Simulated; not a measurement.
**CaMgB5: from a guess to a relaxed structure**

Where does this trial cell of CaMgB5 go when cell and atoms are let free?

Method: DFT PBE, scalar-relativistic, plane waves, PAW.

## (1) The starting structure

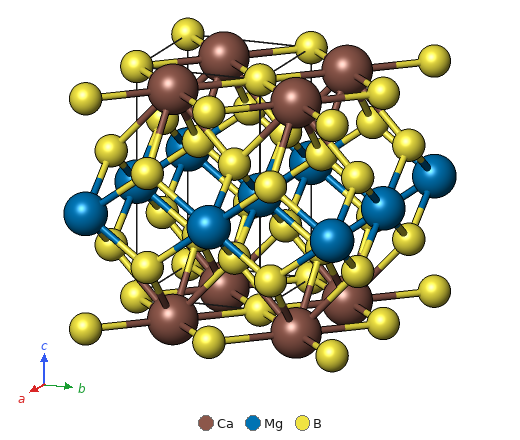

The starting structure, seen slightly off an axis (calcium brown, magnesium blue, boron yellow). 2×2×1 cells are drawn. Atoms on the faces are drawn again on the opposite ones.

As a file:

```
Ca Mg B
1.0
     3.50503    0.00000    0.00000
     0.00000    3.50503    0.00000
     0.00000    0.00000    6.26577
Ca Mg B
1 1 5
Cartesian
  1.7525 1.7525 0.0000
  0.0000 0.0000 3.1329
  0.0000 1.7525 1.8533
  0.0000 1.7525 4.4125
  1.7525 0.0000 1.8533
  1.7525 0.0000 4.4125
  0.0000 0.0000 0.0000
```

Recipe of the guess: species swapped into a database cell of SiAgPt5 (P4/mmm, No. 123), with Mg on the Si sites, Ca on the Ag sites and B on the Pt sites. Lengths come from tabulated atomic sizes and are only a guess.

## (2) Probe: one point on a coarse mesh

input.yaml reads:

```yaml
crystal:
  lattice:
    - [3.50503246, 0.0, 0.0]
    - [0.0, 3.50503246, 0.0]
    - [0.0, 0.0, 6.26576741]
  atoms:
    - { symbol: Ca, position: [0.5, 0.5, 0.0] }
    - { symbol: Mg, position: [0.0, 0.0, 0.5] }
    - { symbol: B, position: [0.0, 0.5, 0.29577899] }
    - { symbol: B, position: [0.0, 0.5, 0.70422101] }
    - { symbol: B, position: [0.5, 0.0, 0.29577899] }
    - { symbol: B, position: [0.5, 0.0, 0.70422101] }
    - { symbol: B, position: [0.0, 0.0, 0.0] }
basis:
  ecutwfc: 420
kpoints:
  mp_grid: { grid: [6, 6, 4] }
hamiltonian:
  xc: pbe
scf:
  occupations: { method: gaussian, width: 0.1 }
  lower_state_search: "off"
output:
  forces: true
  stress: true
  eigenvalues: true
```

Command:

```
dft run input.yaml --threads 1 --pin off --max-ram 2048MiB --backend cpu --events-out ev --progress --plain --runs-dir out
```

Standard output, shortened:

```text
[...]
SCF converged after 7 iterations
Free energy (F): -4508.494675 eV
[...]
E sigma→0 (E₀):  -4508.488918 eV
Entropy (-TS):   -0.011515 eV (-1.645 meV/atom)
Fermi energy:    8.385180 eV
[...]
--- Forces (eV/Å), atoms counted from 1 ---
  atom   1  Ca     0.00000000    -0.00000000    -0.00000000
  atom   2  Mg     0.00000000     0.00000000     0.00000000
  atom   3  B      0.00000000     0.00000000    -0.81799688
  atom   4  B     -0.00000000     0.00000000     0.81799688
  atom   5  B     -0.00000000     0.00000000    -0.81799688
  atom   6  B      0.00000000     0.00000000     0.81799688
  atom   7  B      0.00000000     0.00000000     0.00000000
[...]
--- Stress (GPa, compression-positive) ---
        9.329385       0.000000       0.000000
        0.000000       9.329385       0.000000
        0.000000       0.000000       6.443159
  P = ⅓ Tr σ = 8.3673 GPa (83.673 kbar)
--- Band table (eV; the first three rows and the last of 30) ---
  k-point 0: bands = ["-65.4747", "-32.2595", "-32.2298", "-32.2298", "-29.6476", "-11.0546", "-10.7945", "-10.7945", "-2.5242", "0.3948", "1.5422", "6.0529", "6.6174", "6.6174", "7.5042", "7.5042", "8.2742", "8.8477", "8.9300", "9.1078", "11.1222", "11.1222", "14.2240", "14.2901"]
[...]
```

Run time: 2.1 s. Hardware: 1 thread of AMD EPYC 7R13 (Zen 3), shared host; peak memory 0.37 GiB.

Read-out: pressure 8.4 GPa, largest force 0.82 eV/Å, gap on this mesh none (metal). A guess like this is first relaxed loosely on the coarse mesh.

## (3) Rough relaxation on the coarse mesh

Edit input.yaml of step 2 so:

```diff
@@ -26 +26,6 @@
   eigenvalues: true
+relax:
+  adjacent_minimum: "off"
+  f_tol: 0.04
+  max_steps: 70
+  cell: { stress_tol: 0.4 }
```

Command:

```
dft run input.yaml --threads 1 --pin off --max-ram 2048MiB --backend cpu --events-out ev --progress --plain --runs-dir out
```

Standard output:

```text
Warning: RAYON_NUM_THREADS=1 ignored (pool sized by the plan → 1); use --threads N
Engine: dft, x86_64-unknown-linux-gnu
Pseudopotentials: kind: paw
Pseudopotential: Ca, paw, valence charge 10, recommended cutoff 420 eV (normal), Ca.paw
Pseudopotential: Mg, paw, valence charge 10, recommended cutoff 420 eV (normal), Mg.paw
Pseudopotential: B, paw, valence charge 3, recommended cutoff 420 eV (normal), B.paw
Functional definition: PBE
  parameter kappa = 0.804
  parameter beta = 0.06672455060314922
  exchange = pbe_x(kappa = kappa, mu = beta*pi^2/3)
  correlation = pbe_c(beta = beta)
Crystal: 7 atoms, lattice volume = 76.977 Å³
Basis set: ecut = 420 eV, 1497 PW (Γ), exchange–correlation on 48×48×90 points (8 copies of the dense FFT grid, shifted against one another)
Bands: 25, of which v1, the nominal top of the filled ones, is band 18 counted from 1 (17 counted from 0)
Symmetry: 16 space group operations
Space group: P4/mmm (ITA 123), of the structure as read, at distance tolerance 4.3e-5 Å
k-points: 30 of 144
Non-local potential: Ca, projectors of the file, l = 0: 3, l = 1: 2, l = 2: 2
Non-local potential: Mg, projectors of the file, l = 0: 3, l = 1: 2, l = 2: 1
Non-local potential: B, projectors of the file, l = 0: 2, l = 1: 2, l = 2: 1
PAW form: soft (Blöchl's): semilocal exchange-correlation on the pseudo side does not see the compensation charge
PAW one-centre angular grid: Ca, 110 points (default); XC on 64 Gauss nodes
PAW one-centre angular grid: Mg, 110 points (default); XC on 64 Gauss nodes
PAW one-centre angular grid: B, 110 points (default); XC on 64 Gauss nodes
Initial density: superposition of atomic densities (neutral atoms: chi_scale 0, normalization atom), corrected by the library's trained network
Initial wavefunctions: pseudopotential atomic-orbital guess
Functional: x = pbe(κ = 0.804, μ = 0.2195149727645171), c = pbe(β = 0.06672455060314922)
SCF iter   1: F=—  HF=-4508.508747 eV  |F-HF|=—  |Δ(HF+E_count)|=         —  Δρ=5.94e-3  dr2=7.02e-2  ethr=1.77e-3  ⟨swp⟩=6.2  Hψ=3777  notcnv=0  defer=1
preconditioner: auto → Kerker (q_TF=auto, 2.392 Å⁻¹)  [metal: Δε(μ)=0.095 eV  Ē_g=10.821 eV  σ=0.100 eV  W_gap=0.46  n_scr=16 (ndim 8)  ℏωp=21.2 eV  f_vac=0.000  D(μ)=2.32/eV (n_scr^D=16)]
SCF iter   2: F=—  HF=-4508.497355 eV  |F-HF|=—  |Δ(HF+E_count)|=   1.14e-2  Δρ=2.70e-3  dr2=1.30e-2  ethr=2.01e-4  ⟨swp⟩=1.0  Hψ=990  notcnv=0  defer=1
preconditioner: auto → none  [insulator: Δε(μ)=0.113 eV  Ē_g=10.824 eV  σ=0.100 eV  W_gap=0.54  n_scr=16 (ndim 8)  ℏωp=21.2 eV  f_vac=0.000  D(μ)=2.26/eV (n_scr^D=16)  ε∞_Penn≈4.8]
SCF iter   3: F=—  HF=-4508.494924 eV  |F-HF|=—  |Δ(HF+E_count)|=   2.43e-3  Δρ=6.75e-4  dr2=1.19e-3  ethr=3.72e-5  ⟨swp⟩=2.1  Hψ=908  notcnv=0  defer=1
SCF iter   4: F=—  HF=-4508.494875 eV  |F-HF|=—  |Δ(HF+E_count)|=   4.86e-5  Δρ=4.57e-4  dr2=9.59e-4  ethr=3.39e-6  ⟨swp⟩=2.0  Hψ=1165  notcnv=0  defer=1
SCF iter   5: F=—  HF=-4508.494709 eV  |F-HF|=—  |Δ(HF+E_count)|=   1.66e-4  Δρ=1.37e-4  dr2=6.49e-5  ethr=2.74e-6  ⟨swp⟩=2.0  Hψ=786  notcnv=0  defer=1
SCF iter   6: F=—  HF=-4508.494676 eV  |F-HF|=—  |Δ(HF+E_count)|=   3.34e-5  Δρ=3.74e-5  dr2=4.10e-6  ethr=1.86e-7  ⟨swp⟩=2.0  Hψ=812  notcnv=0  defer=2
SCF iter   7: F=-4508.494675 eV  HF=-4508.494675 eV  |F-HF|=2.91e-8  |Δ(HF+E_count)|=   4.86e-7  Δρ=6.30e-6  dr2=4.95e-8  ethr=2.86e-10  ⟨swp⟩=8.1  Hψ=4103  notcnv=0
SCF 1 converged in 7 iterations: F = -4508.494675 eV  dr2 = 4.95e-8
relax step   1: F+E_penalty+E_count = -4508.49467513 eV  Δ(F+E_penalty+E_count) = +0.000e0 eV  max|allowed force component| = 8.180e-1 eV/Å  Δτ_max = 0.0000 Å  P = +8.367 GPa  Ω = 76.977 Å³  (7 SCF iters, dr2 threshold 1.00e-7 eV, accepted)
Crystal: 7 atoms, lattice volume = 79.896 Å³
Basis set: ecut = 420 eV, 1545 PW (Γ), exchange–correlation on 48×48×90 points (8 copies of the dense FFT grid, shifted against one another)
Initial density: handed on by an earlier stage of this run
Initial wavefunctions: those handed on with the density
iter 1 solved again at ethr=4.20e-5 eV; its pass at ethr=3.10e-3 eV (dr2=1.47e-2 eV) is discarded
SCF iter   1: F=—  HF=-4508.732749 eV  |F-HF|=—  |Δ(HF+E_count)|=         —  Δρ=3.73e-3  dr2=1.48e-2  ethr=4.20e-5  ⟨swp⟩=1.1  Hψ=4238  notcnv=0
preconditioner: auto → Kerker (q_TF=auto, 2.378 Å⁻¹)  [metal: Δε(μ)=0.005 eV  Ē_g=10.713 eV  σ=0.100 eV  W_gap=0.03  n_scr=16 (ndim 8)  ℏωp=20.8 eV  f_vac=0.000  D(μ)=2.64/eV (n_scr^D=16)]
SCF iter   2: F=—  HF=-4508.729873 eV  |F-HF|=—  |Δ(HF+E_count)|=   2.88e-3  Δρ=2.18e-3  dr2=5.27e-3  ethr=4.20e-5  ⟨swp⟩=1.0  Hψ=750  notcnv=0
SCF iter   3: F=—  HF=-4508.728672 eV  |F-HF|=—  |Δ(HF+E_count)|=   1.20e-3  Δρ=4.30e-4  dr2=2.56e-4  ethr=1.51e-5  ⟨swp⟩=2.3  Hψ=965  notcnv=0
SCF iter   4: F=—  HF=-4508.728694 eV  |F-HF|=—  |Δ(HF+E_count)|=   2.18e-5  Δρ=1.64e-4  dr2=3.60e-5  ethr=7.33e-7  ⟨swp⟩=2.2  Hψ=962  notcnv=0
SCF iter   5: F=—  HF=-4508.728706 eV  |F-HF|=—  |Δ(HF+E_count)|=   1.21e-5  Δρ=4.19e-5  dr2=3.25e-6  ethr=1.03e-7  ⟨swp⟩=2.0  Hψ=1002  notcnv=0
SCF iter   6: F=-4508.728707 eV  HF=-4508.728707 eV  |F-HF|=3.42e-8  |Δ(HF+E_count)|=   7.94e-7  Δρ=1.00e-5  dr2=1.36e-7  ethr=2.00e-9  ⟨swp⟩=5.2  Hψ=3086  notcnv=0
the search or the solves at the SCF's close seem to have found levels that the self-consistency loop had missed (the run counts 2). By its estimate they hold under 1e-12 electrons; where the run keeps them, the occupations were computed again with them
SCF 2 converged in 6 iterations: F = -4508.728707 eV  dr2 = 1.36e-7
relax step   2: F+E_penalty+E_count = -4508.72870701 eV  Δ(F+E_penalty+E_count) = -2.340e-1 eV  max|allowed force component| = 5.312e-1 eV/Å  Δτ_max = 0.0494 Å  P = +3.313 GPa  Ω = 79.896 Å³  energy of the carried Pulay correction = -1.885e-3 eV  (6 SCF iters, dr2 threshold 7.00e-7 eV, accepted)
Crystal: 7 atoms, lattice volume = 82.529 Å³
Basis set: ecut = 420 eV, 1589 PW (Γ), exchange–correlation on 48×48×90 points (8 copies of the dense FFT grid, shifted against one another)
iter 1 solved again at ethr=7.87e-5 eV; its pass at ethr=3.10e-3 eV (dr2=2.76e-2 eV) is discarded
SCF iter   1: F=—  HF=-4508.930081 eV  |F-HF|=—  |Δ(HF+E_count)|=         —  Δρ=4.29e-3  dr2=2.75e-2  ethr=7.87e-5  ⟨swp⟩=1.1  Hψ=4231  notcnv=0
preconditioner: auto → Kerker (q_TF=auto, 2.365 Å⁻¹)  [metal: Δε(μ)=0.011 eV  Ē_g=10.608 eV  σ=0.100 eV  W_gap=0.06  n_scr=16 (ndim 8)  ℏωp=20.4 eV  f_vac=0.000  D(μ)=2.93/eV (n_scr^D=20)]
SCF iter   2: F=—  HF=-4508.926658 eV  |F-HF|=—  |Δ(HF+E_count)|=   3.42e-3  Δρ=2.63e-3  dr2=1.03e-2  ethr=7.86e-5  ⟨swp⟩=1.0  Hψ=750  notcnv=0
SCF iter   3: F=—  HF=-4508.925017 eV  |F-HF|=—  |Δ(HF+E_count)|=   1.64e-3  Δρ=4.57e-4  dr2=2.61e-4  ethr=2.94e-5  ⟨swp⟩=2.1  Hψ=866  notcnv=0
SCF iter   4: F=—  HF=-4508.925048 eV  |F-HF|=—  |Δ(HF+E_count)|=   3.10e-5  Δρ=1.50e-4  dr2=2.24e-5  ethr=7.47e-7  ⟨swp⟩=2.3  Hψ=933  notcnv=0
SCF iter   5: F=—  HF=-4508.925053 eV  |F-HF|=—  |Δ(HF+E_count)|=   5.52e-6  Δρ=4.13e-5  dr2=1.94e-6  ethr=6.40e-8  ⟨swp⟩=2.0  Hψ=989  notcnv=0
SCF iter   6: F=-4508.925054 eV  HF=-4508.925054 eV  |F-HF|=8.98e-8  |Δ(HF+E_count)|=   7.53e-7  Δρ=1.20e-5  dr2=2.95e-7  ethr=2.00e-9  ⟨swp⟩=5.3  Hψ=3152  notcnv=0
SCF 3 converged in 6 iterations: F = -4508.925054 eV  dr2 = 2.95e-7
relax step   3: F+E_penalty+E_count = -4508.92505376 eV  Δ(F+E_penalty+E_count) = -1.963e-1 eV  max|allowed force component| = 3.910e-1 eV/Å  Δτ_max = 0.0826 Å  P = -0.291 GPa  Ω = 82.529 Å³  energy of the carried Pulay correction = -3.526e-3 eV  (6 SCF iters, dr2 threshold 7.00e-7 eV, accepted)
[... 12 lines left out ...]
relax step   4: F+E_penalty+E_count = -4509.28317209 eV  Δ(F+E_penalty+E_count) = -3.581e-1 eV  max|allowed force component| = 1.960e-1 eV/Å  Δτ_max = 0.1282 Å  P = -2.784 GPa  Ω = 84.500 Å³  energy of the carried Pulay correction = -4.719e-3 eV  (7 SCF iters, dr2 threshold 7.00e-7 eV, accepted)
[... 12 lines left out ...]
relax step   5: F+E_penalty+E_count = -4509.54006403 eV  Δ(F+E_penalty+E_count) = -2.569e-1 eV  max|allowed force component| = 1.270e-1 eV/Å  Δτ_max = 0.0869 Å  P = -2.456 GPa  Ω = 84.083 Å³  energy of the carried Pulay correction = -4.469e-3 eV  (7 SCF iters, dr2 threshold 7.00e-7 eV, accepted)
[... 11 lines left out ...]
relax step   6: F+E_penalty+E_count = -4509.67384517 eV  Δ(F+E_penalty+E_count) = -1.338e-1 eV  max|allowed force component| = 9.845e-2 eV/Å  Δτ_max = 0.0093 Å  P = -0.632 GPa  Ω = 82.283 Å³  energy of the carried Pulay correction = -3.375e-3 eV  (6 SCF iters, dr2 threshold 7.00e-7 eV, accepted)
[... 9 lines left out ...]
relax step   7: F+E_penalty+E_count = -4509.68183500 eV  Δ(F+E_penalty+E_count) = -7.990e-3 eV  max|allowed force component| = 1.675e-3 eV/Å  Δτ_max = 0.0182 Å  P = +0.005 GPa  Ω = 81.686 Å³  energy of the carried Pulay correction = -3.006e-3 eV  (5 SCF iters, dr2 threshold 7.00e-7 eV, accepted)
[... 10 lines left out ...]
relax step   8: F+E_penalty+E_count = -4509.70232866 eV  Δ(F+E_penalty+E_count) = -2.049e-2 eV  max|allowed force component| = 5.097e-3 eV/Å  Δτ_max = 0.0000 Å  P = +0.246 GPa  Ω = 81.686 Å³  stress off target by 6.76e-1 GPa  SCF on the basis re-selected at this cell (its energy is not comparable with the rows above)  (5 SCF iters)
[... 11 lines left out ...]
relax step   9: F+E_penalty+E_count = -4509.70266289 eV  Δ(F+E_penalty+E_count) = -3.342e-4 eV  max|allowed force component| = 4.551e-4 eV/Å  Δτ_max = 0.0012 Å  P = -0.156 GPa  Ω = 82.066 Å³  energy of the carried Pulay correction = -2.759e-4 eV  (5 SCF iters, dr2 threshold 7.00e-7 eV, accepted)
iter 1 solved again at ethr=7.56e-7 eV; its pass at ethr=3.10e-3 eV (dr2=2.65e-4 eV) is discarded
SCF iter   1: F=—  HF=-4509.702940 eV  |F-HF|=—  |Δ(HF+E_count)|=         —  Δρ=1.90e-5  dr2=9.76e-8  ethr=7.56e-7  ⟨swp⟩=2.9  Hψ=5286  notcnv=0
eigensolver tolerance schedule: the retry pair's looser diagonalisation over-reported the residual by 2711.92 of it (diagonalisation noise at 1.96 of the residual, at the tolerance the schedule requests for it); recorded, not acted on — ethr = c·dr2/N_el stays at c = 1.0e-1
preconditioner: auto → Kerker (q_TF=auto, 2.367 Å⁻¹)  [metal: Δε(μ)=0.071 eV  Ē_g=10.740 eV  σ=0.100 eV  W_gap=0.35  n_scr=16 (ndim 8)  ℏωp=20.5 eV  f_vac=0.000  D(μ)=2.25/eV (n_scr^D=16)]
SCF iter   2: F=—  HF=-4509.702937 eV  |F-HF|=—  |Δ(HF+E_count)|=   2.24e-6  Δρ=1.05e-5  dr2=4.30e-8  ethr=2.79e-10  ⟨swp⟩=2.9  Hψ=1418  notcnv=0
SCF iter   3: F=-4509.702938 eV  HF=-4509.702938 eV  |F-HF|=4.25e-9  |Δ(HF+E_count)|=   3.37e-7  Δρ=1.91e-6  dr2=4.15e-9  ethr=1.28e-11  ⟨swp⟩=4.7  Hψ=3585  notcnv=0
SCF 10 converged in 3 iterations: F = -4509.702938 eV  dr2 = 4.15e-9
relax step  10: F+E_penalty+E_count = -4509.70293775 eV  Δ(F+E_penalty+E_count) = -2.749e-4 eV  max|allowed force component| = 4.017e-4 eV/Å  Δτ_max = 0.0000 Å  P = -0.157 GPa  Ω = 82.066 Å³  stress off target by 2.40e-1 GPa  SCF on the basis re-selected at this cell (its energy is not comparable with the rows above)  (3 SCF iters)
basis re-selected at this cell: Δ(F+E_penalty+E_count) = -2.749e-4 eV, ΔP = -0.001 GPa vs the last step (what re-selecting the basis moved, of the pressure what is left beyond the Pulay correction that the steps carried, after the strain that the cell walked since its last selection, with what the two solves' SCF thresholds leave and, on support functions, any second-order correction that the steps lacked; it is no measure of the basis error at this ecutwfc). This SCF's stress stands 2.40e-1 GPa from its target on what of the cell is left free (relax.cell.stress_tol is 4.00e-1 GPa) and its largest allowed force component is 4.02e-4 eV/Å (relax.f_tol is 4.00e-2 eV/Å): within both
SCF converged after 3 iterations
Free energy (F): -4509.702938 eV
Harris-Foulkes:  -4509.702938 eV  (|F-HF|=4.25e-9)
Internal energy: -4509.691678 eV  (E = F + TS)
E sigma→0 (E₀):  -4509.697308 eV
Entropy (-TS):   -0.011260 eV (-1.609 meV/atom)
Fermi energy:    7.879324 eV
--- Per-component energies (eV) ---
  E_band       = -392.155021
  E_kinetic    = 568.473700
  E_local      = -2418.661625  (includes V_loc(G=0)·N_el)
  E_nonlocal   = 225.082911
  E_hartree    = 863.384607
  E_xc         = -318.691933
  E_vxc        = -389.014041  (∫ρ·V_xc dr)
  E_paw        = -1542.883596  (= ΣΔE_a)
  E_vpaw       = -104.806020  (= ΣTr[D̂ρ^β])
  E_aug_tail   = -0.000017  (compensation charges beyond the density's cutoff)
  E_ewald      = -1886.395725
  E_smearing   = -0.011260  (= −TS)
  E_closure    = -0.000000  (closes the sum)
  Σ components = -4509.702938   (vs F -4509.702938, Δ=0.00e0)
--- Forces (eV/Å), atoms counted from 1 ---
  atom   1  Ca     0.00000000    -0.00000000     0.00000000
  atom   2  Mg     0.00000000    -0.00000000     0.00000000
  atom   3  B     -0.00000000     0.00000000    -0.00040166
  atom   4  B      0.00000000    -0.00000000     0.00040166
  atom   5  B      0.00000000    -0.00000000    -0.00040166
  atom   6  B     -0.00000000     0.00000000     0.00040166
  atom   7  B      0.00000000     0.00000000     0.00000000
  max |Σ_I F_I| component: 2.78e-17 eV/Å
--- Stress (GPa, compression-positive) ---
       -0.114872      -0.000000       0.000000
       -0.000000      -0.114872       0.000000
        0.000000       0.000000      -0.240209
  P = ⅓ Tr σ = -0.1567 GPa (-1.567 kbar)
--- Band table (eV; the first three rows and the last of 30) ---
  k-point 0: bands = ["-67.1388", "-33.9051", "-33.9051", "-33.8616", "-29.8244", "-11.4408", "-10.9984", "-10.9984", "-2.9178", "-1.0305", "1.0554", "5.9868", "6.4549", "6.7771", "6.7771", "6.8079", "6.8079", "7.3622", "8.8945", "9.3509", "11.1371", "11.1371", "12.3438", "13.4851", "13.8477"]
  k-point 1: bands = ["-67.1388", "-33.9051", "-33.9051", "-33.8616", "-29.8243", "-11.4413", "-10.9984", "-10.9984", "-2.8027", "-1.3811", "1.5899", "4.9064", "6.4811", "6.7142", "6.7142", "6.8651", "6.8651", "8.4863", "8.5122", "10.0008", "11.2166", "11.2166", "11.9376", "12.7047", "14.2897"]
  k-point 2: bands = ["-67.1388", "-33.9051", "-33.9051", "-33.8616", "-29.8243", "-11.4418", "-10.9984", "-10.9984", "-2.6387", "-1.7212", "2.2471", "4.0119", "6.5094", "6.6815", "6.6815", "6.8924", "6.8924", "8.2713", "9.4722", "10.7653", "11.2352", "11.3023", "11.3023", "11.9636", "14.1467"]
  k-point 29: bands = ["-67.1378", "-33.9142", "-33.9142", "-33.8594", "-29.7209", "-11.5357", "-11.5357", "-11.1993", "0.7107", "2.6809", "2.6809", "2.8352", "3.2428", "3.2428", "4.2812", "4.8925", "6.6836", "7.1827", "7.1827", "7.5769", "7.5769", "10.3777", "13.9604", "14.2550", "14.2550"]
--- Relaxed structure (8 steps of the walk, 8 accepted, 2 SCFs on fresh bases) ---
  F+E_penalty+E_count = -4509.70293775 eV   max|allowed force component| = 4.017e-4 eV/Å   (the final SCF, on the basis selected at the relaxed cell)
  cell:  # Å, volume = 82.0661 Å³
    - [3.3580243090362454, 1.507544067011437e-33, -1.269499720771985e-33]
    - [8.727886703750424e-34, 3.3580243090362454, -1.2769493330771216e-33]
    - [-1.5602296661874854e-33, -2.282737066411038e-33, 7.277729630255015]
  atoms:
    - { symbol: Ca, position: [0.5, 0.5, -3.1640834804017494e-19] }
    - { symbol: Mg, position: [-3.1829101273121104e-33, -1.0763835250273252e-33, 0.49999999999999994] }
    - { symbol: B, position: [1.1236037161783037e-33, 0.5, 0.24456798469608063] }
    - { symbol: B, position: [1.4395550444455542e-33, 0.5, 0.7554320153039193] }
    - { symbol: B, position: [0.5, -7.01562643933033e-35, 0.24456798469608063] }
    - { symbol: B, position: [0.5, -8.045893259092132e-35, 0.7554320153039193] }
    - { symbol: B, position: [-3.9002849007450526e-34, 9.292025507756396e-34, -3.1640834804017475e-19] }
```

Run time: 22 s. Hardware: 1 thread of AMD EPYC 7R13 (Zen 3), shared host; peak memory 0.42 GiB.

The steps of the relaxation:

```csv
step,E - E(step 1) (eV/cell),largest force component (eV/Å),pressure (GPa),volume (Å³)
1,0.0000,0.8180,8.37,76.98
2,-0.2340,0.5312,3.31,79.90
3,-0.4304,0.3910,-0.29,82.53
4,-0.7885,0.1960,-2.78,84.50
5,-1.0454,0.1270,-2.46,84.08
6,-1.1792,0.0985,-0.63,82.28
7,-1.1872,0.0017,0.00,81.69
8,-1.2077,0.0051,0.25,81.69
9,-1.2080,0.0005,-0.16,82.07
10,-1.2083,0.0004,-0.16,82.07
```

Step 1 is the start. Steps 8, 10 each repeat the geometry before them on a plane-wave basis chosen anew, so the energy can jump there without any move.

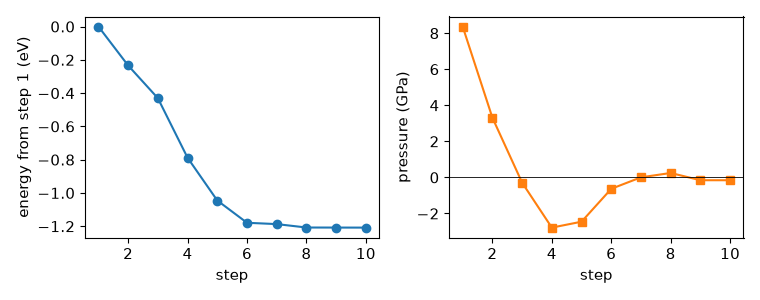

Energy and pressure along the relaxation.

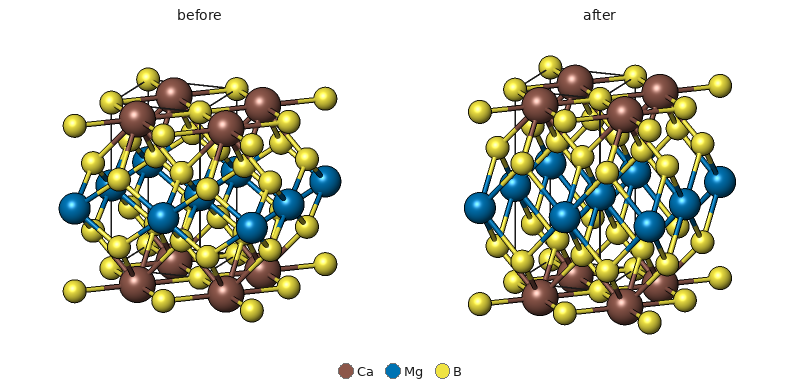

The structure before (left) and after (right) the relaxation, drawn at the same scale.

|  | before | after | change |
| --- | --- | --- | --- |
| a (Å) | 3.505 | 3.358 | -4.2 % |
| b (Å) | 3.505 | 3.358 | -4.2 % |
| c (Å) | 6.266 | 7.278 | +16.2 % |
| volume (Å³/atom) | 11.00 | 11.72 | +6.6 % |
| shortest distance (Å) | 2.170 | 2.374 | +9.4 % |
| space group (0.01 Å) | P4/mmm | P4/mmm | same |

Forces and stress were held to the start's 16 operations: a distortion of lower symmetry was not tested.

(Part 1 of 2 ends here.)
